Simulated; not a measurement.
# V_O (site 1) (+1) in a 36-atom cell of SiO2 (P3_121), part 2 of 2

Wanted: the geometry of V_O (site 1) at charge +1 in SiO2 (P3_121), and the states that it brings. We take a cell of 36 host atoms with 1 O taken out.

Plane-wave PAW DFT, r2SCAN; relaxation and single points of a defect supercell at fixed charge in a uniform background.

So far: Starting point; Geometry, r2SCAN.

**2. Geometry, r2SCAN (continued)**

Level of this step: plane-wave PAW DFT, r2SCAN; relaxation of all atoms of a defect supercell at fixed charge in a uniform background; PAW set soft_1.

Step by step:

| step | energy less that of the first step (eV) | largest force component (eV/Å) |
| --- | --- | --- |
| 1 | 0.0000 | 3.5166 |
| 2 | -1.0034 | 2.0895 |
| 3 | -1.8682 | 0.4009 |
| 4 | -1.9208 | 0.1669 |
| 5 | -1.9118 | 0.5233 |
| 6 | -1.9407 | 0.0765 |
| 7 | -1.9498 | 0.0501 |
| 8 | -1.9513 | 0.0132 |
| 9 | -1.9513 | 0.0132 |
| 10 | -1.9516 | 0.0171 |

Relaxation step 5 was tried and not accepted.

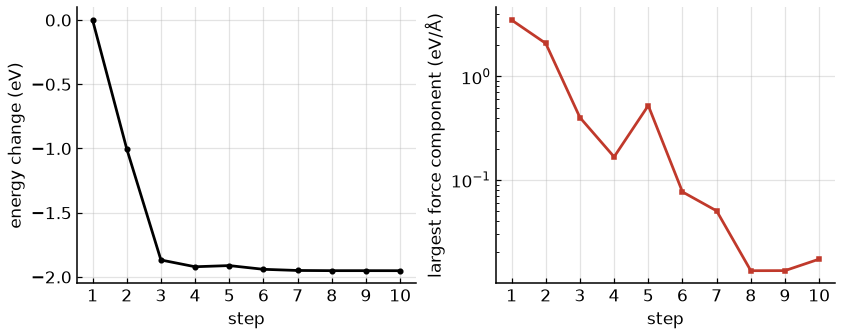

Energy and largest force along the relaxation.

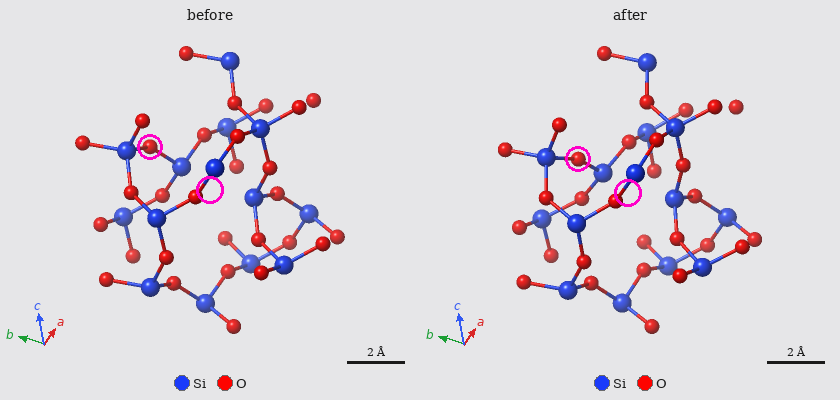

Before and after: the atoms that start within 5 Å of the centre. O34, which moves most, is ringed if it is among them. A ring with no atom in it marks the empty centre. Bonds to atoms that aren't drawn are left out.

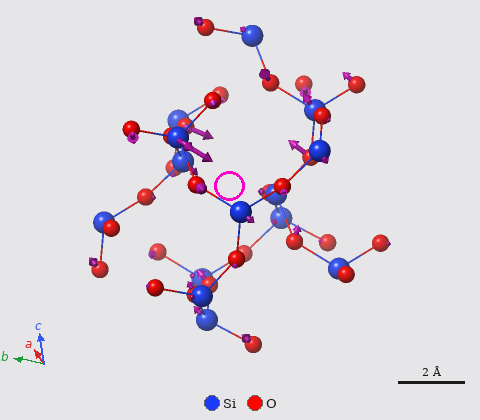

Displacements in the relaxation from the typed sites near the centre, exaggerated, the mean shift taken out; the longest in the cell stands for 0.60 Å. A ring marks the centre wherever it is empty. Bonds to atoms that aren't drawn are left out.

The atoms that moved most (Å, from the sites as typed, ahead of the random displacement, the mean shift of all atoms taken out):

| atom | dx | dy | dz | length |
| --- | --- | --- | --- | --- |
| O34 | -0.360 | -0.226 | -0.422 | 0.599 |
| O27 | -0.217 | -0.076 | -0.244 | 0.335 |
| O33 | 0.143 | -0.138 | -0.253 | 0.322 |
| O29 | 0.202 | 0.133 | 0.189 | 0.307 |
| O32 | 0.282 | 0.045 | -0.085 | 0.298 |
| O25 | -0.211 | -0.070 | 0.114 | 0.250 |
| Si20 | -0.049 | -0.121 | -0.164 | 0.210 |
| O9 | 0.126 | 0.118 | 0.079 | 0.190 |

The relaxed structure:

```xyz
35
Lattice="-2.4606 4.2618 5.4165 4.9211 0.0000 5.4165 4.9211 8.5236 0.0000" Properties=species:S:1:pos:R:3 pbc="T T T"
Si    1.2823    2.2396    0.0681
Si    1.3749    2.3473    5.5112
Si    3.7743    1.9860    3.6637
Si    1.2422    6.3436    3.6558
Si    4.7701    4.2827    7.2400
Si   -0.1248    4.2701    7.2810
O     2.7959    6.0152    9.6896
O     5.6812    3.6417    6.0844
O     0.9001    3.7591    6.1359
O     3.8374    3.0467    2.4364
O     3.8494    3.2252    7.9952
O     1.3733    1.1426    1.2342
O     3.7999    5.4050    6.5435
O     0.8253    4.9964    2.9231
O     0.7223    4.8596    8.5223
O     2.8216    2.5855    4.8264
O     0.3189    6.7667    4.8760
Si    3.6638    6.4639   -0.0016
Si    3.6351    6.4393    5.3416
Si    6.1714    6.1333    3.4485
Si    3.8127   10.5523    3.6716
Si    7.3841    8.6053    7.2447
Si    2.2419    8.4485    7.1262
O     5.2335   10.3818    4.4028
O     5.0098   10.2088    9.7818
O     8.1330    7.8835    6.0244
O     3.0178    7.8271    5.8128
O     6.3430    7.3067    2.3705
O     6.4872    7.5035    8.0511
O     3.7490    5.3789    1.2076
O     6.3994    9.7488    6.6806
O     3.5175    9.1774    2.8884
O     3.3785    8.9937    8.1370
O     4.8608    6.5309    4.3569
O     2.6435   10.8816    4.7262
```

The largest force component ends at 0.0171 eV/Å, within the tolerance of 0.02 eV/Å. The energy fell by 1.95 eV, counted from the randomly displaced start.

Neighbours of the ideal centre at the end:

| atom | distance (Å) |
| --- | --- |
| Si19 | 1.455 |
| Si4 | 1.668 |
| O34 | 2.156 |
| O27 | 2.400 |
| O29 | 2.499 |
| O14 | 2.566 |
| O13 | 2.590 |
| O17 | 2.635 |

**3. Single point**

The relaxed structure is kept and the sampling changed to a 2×2×2 shifted mesh. This run also reports how far each state near the gap is spread, and the spin density at the nuclei.

The sampling is now a 2×2×2 shifted mesh.

Input file qp1_M1.point/input.yaml:

```yaml
crystal:
  checkpoint: "../qp1_M1.relax.run"
  host: checkpoint
total_charge: 1
basis:
  ecutwfc: 500
  xc_grid: 2
hamiltonian:
  xc: r2scan
  pseudopotentials: { kind: paw, paw: { folder: soft_1 } }
kpoints:
  mp_grid: { grid: [2, 2, 2], shift: [0.5, 0.5, 0.5] }
magnetization:
  spin_polarized: true
  initial_magnetization: 1
  spin_locking: { lock_magnetization: hard }
scf:
  occupations: { method: fermi_dirac, width: 0.01 }
  max_iter: 80
output:
  forces: true
  eigenvalues: true
  charged_corrections:
    epsilon: [2.49, 2.49, 2.52]
    static_epsilon: [4.64, 4.64, 4.86]
    defect_position: [0.46438, 0.320205, 0.474417]
  eigenstates: { localisation: true }
  populations: true
  efg: {}
  band_densities: [{ bands: [v1, v1] }, { bands: [c1, c1] }]
  write_density: true
  write_potential: true
  volumetric_format: npy
checkpoint:
  read: "../qp1_M1.relax.run"
  write: "../qp1_M1.point.run"
  compress: false
  write_wavefunctions: false
  write_every: 100000
```

On the command line:

```sh
> dft run input.yaml --threads 4 --pin off --max-ram 7536MiB --backend cpu --events-out ev --progress --plain --runs-dir out
```

Numbers of over 12 decimals in the logs are rounded to 6 here.

The program printed:

```text
[...]
crystal.checkpoint: the structure is that of <dir>, a `relax` run, at its step 10: its result, under r2scan at a charge of 1 e; 35 atoms read, 0 with a starting moment; crystal.structure_sha256 for this input is
[...]
Crystal: 35 atoms, lattice volume = 454.399 Å³
Basis set: ecut = 500 eV, 11545 PW (Γ), exchange–correlation on 108×108×144 points (8 copies of the dense FFT grid, shifted against one another)
Bands: 128, of which v1, the nominal top of the filled ones, is band 93 counted from 1 (92 counted from 0)
Symmetry: 1 space group operations
[...]
k-points: 4 of 8 (time reversal used)
[...]
Stability of the state it starts from, as read at its close in the collinear treatment: not read, because the mixer in use, unlike msr1, does not test its closes by its own steps (another_mixer); its run was given moments
Starting moments: Σ|m| = 1 μB on 35 of 35 sites; this step starts from the density that it was given
[...]
SCF iter   6: F=-20792.657595 eV  HF=-20792.657595 eV  |F-HF|=1.03e-8  |Δ(HF+E_count)|=   1.58e-8  Δρ=1.97e-6 (↑1.92e-6 ↓1.97e-6)  dr2=5.01e-8  dr2_τ=5.66e-10  dr2_m=2.98e-10  M=1.000 μB ∫|m|=1.067 μB  ethr=5.41e-11  ⟨swp⟩=11.0  Hψ=6935  notcnv=0
SCF 1 converged in 6 iterations: F = -20792.657595 eV  dr2 = 5.01e-8
[...]
this state was not tested for a lower state beside it, because the mixer in use, unlike msr1, does not test its closes by its own steps (another_mixer; see scf.mixing.algorithm and scf.lower_state_search)
SCF converged after 6 iterations
Magnetization: 1.0000 μB (93.0000 up, 92.0000 down)
Absolute magnetization: 1.0715 μB (∫|ρ↑−ρ↓|, with the PAW one-centre terms)
[...]
Per-site moments (μB) at R_I (Å): [(0.00139147, 0.661481), (6.285094609580028e-5, 0.664690), (3.2034485978561814e-5, 0.663610), [... 32 left out ...]
Free energy (F): -20792.657595 eV
[...]
Internal energy: -20792.657595 eV  (E = F + TS)
E sigma→0 (E₀):  -20792.657595 eV
Fermi energy:    3.660875 (↑ 5.263731, ↓ 3.352067) eV
[...]
--- Forces (eV/Å), atoms counted from 1 ---
  atom   1  Si     0.00476861     0.00329593    -0.01005234
  atom   2  Si     0.00277860     0.00016286    -0.00378772
  [... 1 atom left out ...]
  atom   4  Si     0.01117881    -0.00465986     0.01396469
  [... 8 atoms left out ...]
  atom  13  O     -0.00531937     0.01498319    -0.00580648
  atom  14  O     -0.00317633    -0.01441814    -0.00398608
  [... 1 atom left out ...]
  atom  16  O     -0.00061015    -0.00242918     0.00300111
  atom  17  O     -0.01058765    -0.00007772     0.00039637
  [... 1 atom left out ...]
  atom  19  Si    -0.00963261    -0.01748529     0.00315835
  [... 7 atoms left out ...]
  atom  27  O      0.00059798     0.00322178     0.01723749
  [... 1 atom left out ...]
  atom  29  O      0.00041994     0.01571276    -0.01435943
  atom  30  O     -0.00204573    -0.00289362     0.00223679
  [... 3 atoms left out ...]
  atom  34  O     -0.00016584     0.00546095     0.00000679
  [... 1 atom left out ...]
  max |Σ_I F_I| component: 1.58e-3 eV/Å
--- PAW observables at the nuclei: V_zz in 10²¹ V/m², potentials from the cell's mean, atoms counted from 1 ---
  [... 6 lines on atoms farther from the defect left out ...]
  atom   4  Si V_zz =    +5.931464   η = 0.2228   by run symmetry: allowed
            electrostatic potential = -1353.168586 V   contact ρ = 12846.991033 e/Å³   contact ρ_s (e/Å³): all electrons +2.463922, valence +2.424745
  [... 16 lines on atoms farther from the defect left out ...]
  atom  13  O  V_zz =    +9.677320   η = 0.1381   by run symmetry: allowed
[...]
atom  14  O  V_zz =   +10.015904   η = 0.3592   by run symmetry: allowed
[...]
atom  16  O  V_zz =    +8.834088   η = 0.2309   by run symmetry: allowed
[...]
atom  17  O  V_zz =    +9.324743   η = 0.1638   by run symmetry: allowed
[...]
atom  19  Si V_zz =    +5.931170   η = 0.3630   by run symmetry: allowed
[...]
atom  27  O  V_zz =    +8.915703   η = 0.0388   by run symmetry: allowed
[...]
atom  29  O  V_zz =    +9.490095   η = 0.4481   by run symmetry: allowed
[...]
atom  30  O  V_zz =    +8.841113   η = 0.2863   by run symmetry: allowed
[...]
atom  34  O  V_zz =    +9.929166   η = 0.2931   by run symmetry: allowed
[...]
F Makov-Payne    = n/a  (the rows are of the electrons' constant alone; dft place-levels tells what screens the charge)
[...]
--- Band table (eV; the first three rows and the last of 8) ---
[...]
[... further k-points left out ...]
--- Löwdin populations: 35 sites ---
  site symbol       q [e]    m [muB]
     0     Si      2.1852     0.0054
     1     Si      2.1922     0.0001
  [... 1 atom left out ...]
     3     Si      2.3857     0.3160
  [... 8 atoms left out ...]
    12      O      6.7524     0.0285
    13      O      6.7577     0.0276
  [... 1 atom left out ...]
    15      O      6.7898     0.0009
    16      O      6.7525     0.0471
  [... 1 atom left out ...]
    18     Si      2.3801     0.2886
  [... 7 atoms left out ...]
    26      O      6.7453     0.0694
  [... 1 atom left out ...]
    28      O      6.7521     0.0573
    29      O      6.7851     0.0013
  [... 3 atoms left out ...]
    33      O      6.7512     0.0518
  [... 1 atom left out ...]
  spilling = 0.013900 (of n_electrons = 185.000000)
--- Band densities, each state counted as filled ---
  window                                       electrons  max residual (eV)  cut levels
  bands: [v1, v1]                    1.000000 + 1.000000             4.3e-4           0
  bands: [c1, c1]                    1.000000 + 1.000000             3.9e-4           0
```

Wall time 55 s (4 threads of Arm Neoverse V1, shared host); peak memory 1.9 GiB; 3.6 min of CPU time.

Under r2SCAN at a 2×2×2 shifted mesh the largest force component on this structure is 0.02 eV/Å.

From eigenstates.tsv, first k-point; energies on the run's zero. The participation number counts the atoms that a state is spread over, of 35; bands count from 0.

| spin | band | energy (eV) | occupation | participation | largest share on | share |
| --- | --- | --- | --- | --- | --- | --- |
| down | 86 | 1.469 | 1.00 | 14.9 | O28 | 0.14 |
| down | 87 | 1.545 | 1.00 | 16.2 | O7 | 0.11 |
| down | 88 | 1.680 | 1.00 | 15.9 | O35 | 0.14 |
| down | 89 | 1.717 | 1.00 | 17.4 | O24 | 0.09 |
| down | 90 | 1.813 | 1.00 | 14.9 | O32 | 0.16 |
| down | 91 | 1.953 | 1.00 | 12.8 | O9 | 0.14 |
| down | 92 | 4.751 | 0.00 | 5.1 | Si4 | 0.30 |
| down | 93 | 8.914 | 0.00 | 16.4 | Si4 | 0.14 |
| down | 94 | 9.508 | 0.00 | 12.4 | Si19 | 0.19 |
| down | 95 | 10.443 | 0.00 | 16.6 | Si19 | 0.14 |
| down | 96 | 10.670 | 0.00 | 14.8 | Si19 | 0.14 |
| up | 87 | 1.537 | 1.00 | 16.1 | O7 | 0.11 |
| up | 88 | 1.659 | 1.00 | 16.2 | O35 | 0.14 |
| up | 89 | 1.710 | 1.00 | 16.3 | O24 | 0.11 |
| up | 90 | 1.800 | 1.00 | 15.1 | O32 | 0.15 |
| up | 91 | 1.948 | 1.00 | 12.6 | O9 | 0.15 |
| up | 92 | 2.547 | 1.00 | 7.0 | Si4 | 0.24 |
| up | 93 | 7.987 | 0.00 | 5.1 | Si19 | 0.31 |
| up | 94 | 9.155 | 0.00 | 30.3 | Si19 | 0.06 |
| up | 95 | 10.036 | 0.00 | 10.9 | Si19 | 0.18 |
| up | 96 | 10.280 | 0.00 | 11.8 | Si19 | 0.17 |
| up | 97 | 10.862 | 0.00 | 18.4 | Si19 | 0.13 |

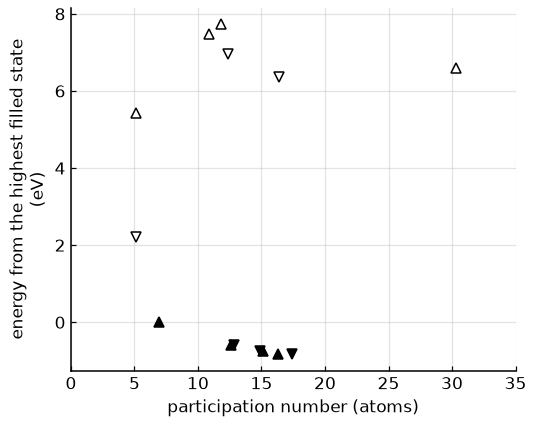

States next to the filling edge at the first k-point: energy against spread. Filled marks are occupied, open marks empty; triangles up and down are the spins.

Under r2SCAN at the first k-point of a 2×2×2 shifted mesh, the highest filled state is spin up, spread over 7 of 35 atoms, and the lowest empty one, 2.20 eV above it, is spin down, spread over 5 of 35 atoms.

Löwdin populations of the atoms near the centre, and their excess over far atoms of the same element, which can also hold differences between inequivalent host sites (the log counts sites from 0):

| atom | distance from the centre (Å) | electrons | excess |
| --- | --- | --- | --- |
| Si19 | 1.46 | 2.380 | 0.194 |
| Si4 | 1.67 | 2.386 | 0.200 |
| O34 | 2.16 | 6.751 | -0.030 |
| O27 | 2.40 | 6.745 | -0.036 |
| O29 | 2.50 | 6.752 | -0.029 |
| O14 | 2.57 | 6.758 | -0.023 |
| O13 | 2.59 | 6.752 | -0.029 |
| O17 | 2.63 | 6.753 | -0.028 |

The largest moments in the atoms' spheres: O27 0.06, O29 0.05, O34 0.04, O17 0.04, Si4 0.03, Si19 0.03 μB.

Contact couplings A = (2/3) μ0 ge μB gN μN ρs / (2S h), for each element's most abundant magnetic isotope:

| atom | isotope | distance from the centre (Å) | contact spin density (e/Å³) | A (MHz) |
| --- | --- | --- | --- | --- |
| Si4 | 29Si | 1.67 | 2.46 | -324.5 |
| Si19 | 29Si | 1.46 | 2.17 | -285.8 |
| O17 | 17O | 2.63 | 0.564 | -50.7 |
| O27 | 17O | 2.40 | 0.551 | -49.5 |
| O14 | 17O | 2.57 | 0.490 | -44.0 |
| O34 | 17O | 2.16 | 0.455 | -40.9 |
| O13 | 17O | 2.59 | 0.357 | -32.1 |
| O29 | 17O | 2.50 | 0.307 | -27.6 |
| Si5 | 29Si | 4.00 | 0.145 | -19.2 |
| Si1 | 29Si | 4.16 | 0.0962 | -12.7 |

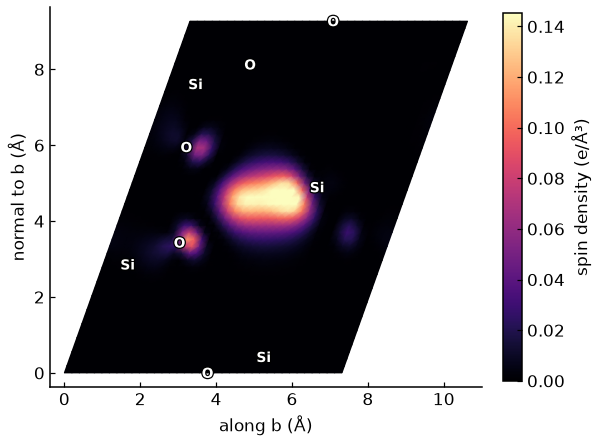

Spin density in the bc plane at fractional x = 0.464, through the centre, with atoms of Si and O within 0.45 Å of it.

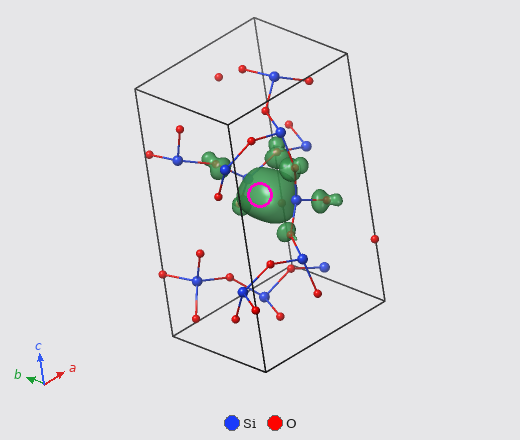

Surface of spin density = 0.031 e/Å³, which holds about 70 % of the integral of its size. A ring marks the centre wherever it is empty. Bonds to atoms that aren't drawn are left out.

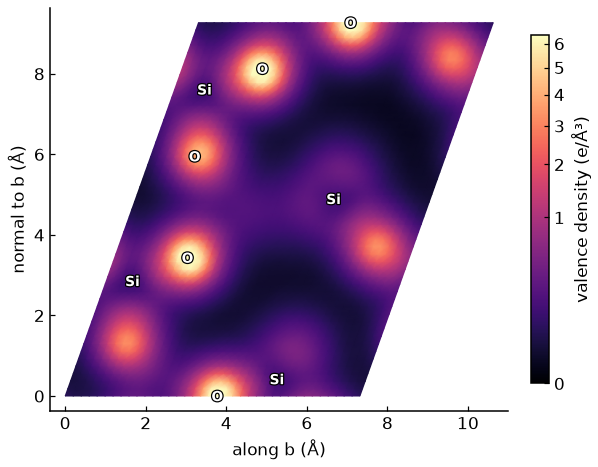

Valence density in the bc plane at fractional x = 0.464, through the centre, with atoms of Si and O within 0.45 Å of it. It is the smooth field of the valence electrons, not physical close to the nuclei. The colour scale is stretched toward low values.

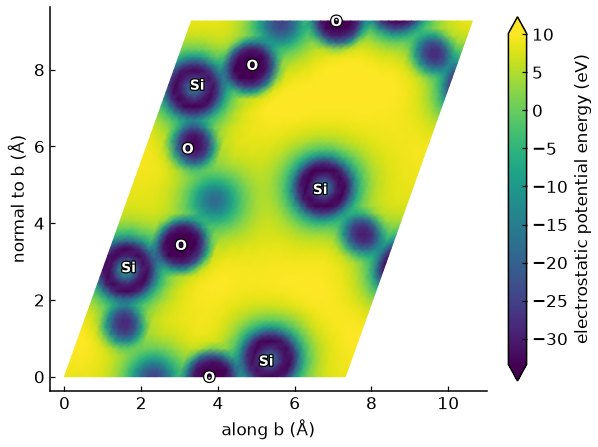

Electrostatic potential energy in the bc plane at fractional x = 0.464, through the centre, with atoms of Si and O within 0.45 Å of it. With pseudopotentials it is smooth inside the atoms' cores, unlike the true potential.

**4. Outcome**

```json
{
  "charge": "+1",
  "total moment": "1.00 μB, locked in the input",
  "energy gained in the first finished relaxation of this state as set up": "1.95 eV, from the randomly displaced start",
  "largest displacement from the ideal sites": "0.60 Å",
  "atoms nearest to the centre": "Si 1.46, Si 1.67, O 2.16, O 2.40, O 2.50, O 2.57, O 2.59 Å",
  "highest filled state at the first k-point": "spin up, spread over 7 of 35 atoms",
  "lowest empty state at the first k-point": "2.20 eV above it, spin down, spread over 5 of 35 atoms",
  "largest contact hyperfine coupling": "-324 MHz (29Si, Si4)"
}
```

**Reading.** At charge +1 the cell relaxes by 1.95 eV from its start (a figure that depends in part on that start) in its first finished relaxation; after the last one (r2SCAN) atoms stand up to 0.60 Å from the ideal sites; at the first k-point the highest filled state is spread over 7 of 35 atoms and the lowest empty one lies 2.20 eV above it. The energy fell by 1.952 eV from the randomly displaced start; against the sites as typed, O34 ends farthest off, by 0.60 Å, once the mean shift is taken out. Keep in mind: the images are only 7.3 Å apart; r2SCAN makes the gap too small and tends to spread out bound carriers.

[Logs are printed without paths, hosts, clocks, repeated set-up lines and the standing remarks that a program may print on its own settings, such as how far it seeks lower states.]

[Hosts, paths, dates, database ids (printed as entryN), source tags and the programs' standing remarks are cut or masked in the printed files.]

[A defect's name tells the site on which it was built; relaxed atoms can leave that site.]

[For some hosts the program warned that the k-mesh of the response run may be too coarse for force constants and the static dielectric constant; such warnings are not shown here.]
